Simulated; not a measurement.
# A hop: V_S in SrAl₂S₄

An S vacancy in SrAl₂S₄ (Cccm), in a supercell of 56 atoms. A path for an S atom between two relaxed sites was found by the nudged elastic band method with five images, the highest of which climbs to the saddle (PBEsol). Points are images; the line only guides the eye.

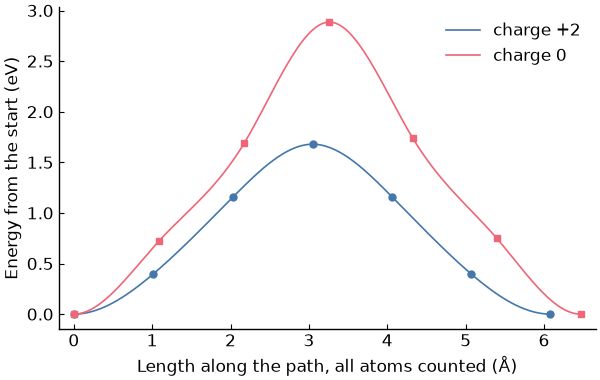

The hop is easiest in charge state +2 and hardest in 0. The barrier in charge state +2 is 1.68 eV, the same both ways to within 0.01 eV. At the highest image the moving S atom is 2.10 Å from its nearest neighbour, an Al atom, against 2.20 Å at the start. The barrier in charge state 0 is 2.89 eV, the same both ways to within 0.01 eV. With an assumed attempt frequency of 10¹³ per second, that means about 0.079 hops per second at 600 K in charge state +2. Charged cells stand in a uniform background. Whether SrAl₂S₄ takes this structure at room conditions isn't tested here.

Unless a measurement is named, the values are calculated.

Measured cost of the runs behind these results (nudged elastic band, PBEsol, Sr8Al16S31, 55 atoms, k-mesh 1×1×1, cutoff 420 eV), all on 4 threads of Arm Neoverse V1, shared host:

| charge | wall time |
| --- | --- |
| +2 | 14 min |
| 0 | 23 min |
